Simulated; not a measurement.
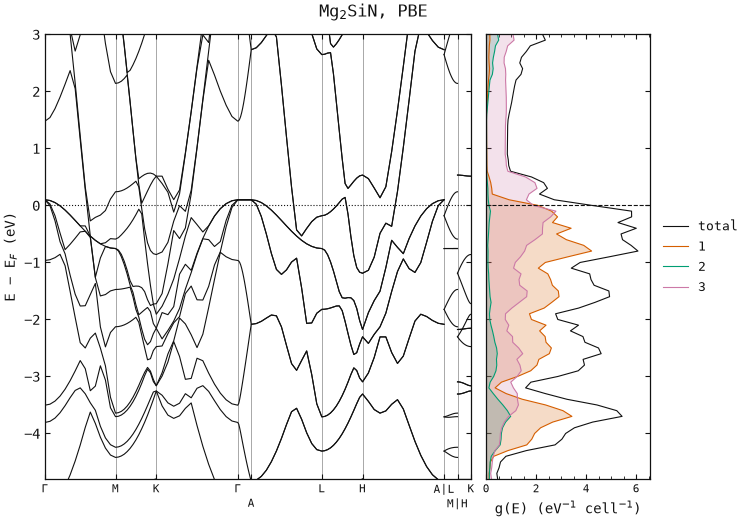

Band structure and density of states. Energies are counted from the Fermi level. The partial curves are projected on Löwdin-orthogonalised atomic shells.

System: Mg$_{2}$SiN, space group P6_3/mmc, 8 atoms in the cell.

DFT PBE, scalar-relativistic, plane waves, PAW, no spin polarisation, 12×12×4 k mesh, Gaussian smearing of 0.1 eV.

Q: The numbered curves are projections. Which is which? The candidates: Mg, N, Si.

A: 1 is N; 2 is Mg; 3 is Si.

Q: Metal, semiconductor or insulator?

A: A metal: bands cross the Fermi level along this path.

The structure is an invented one, so it need not be a known or stable phase.

The PBE single point behind this (8 atoms in its input) took 91 s of wall time on one thread of Arm Neoverse V1, with a peak memory of 0.66 GiB. The host was shared, so the time is rough. The program was a development build.
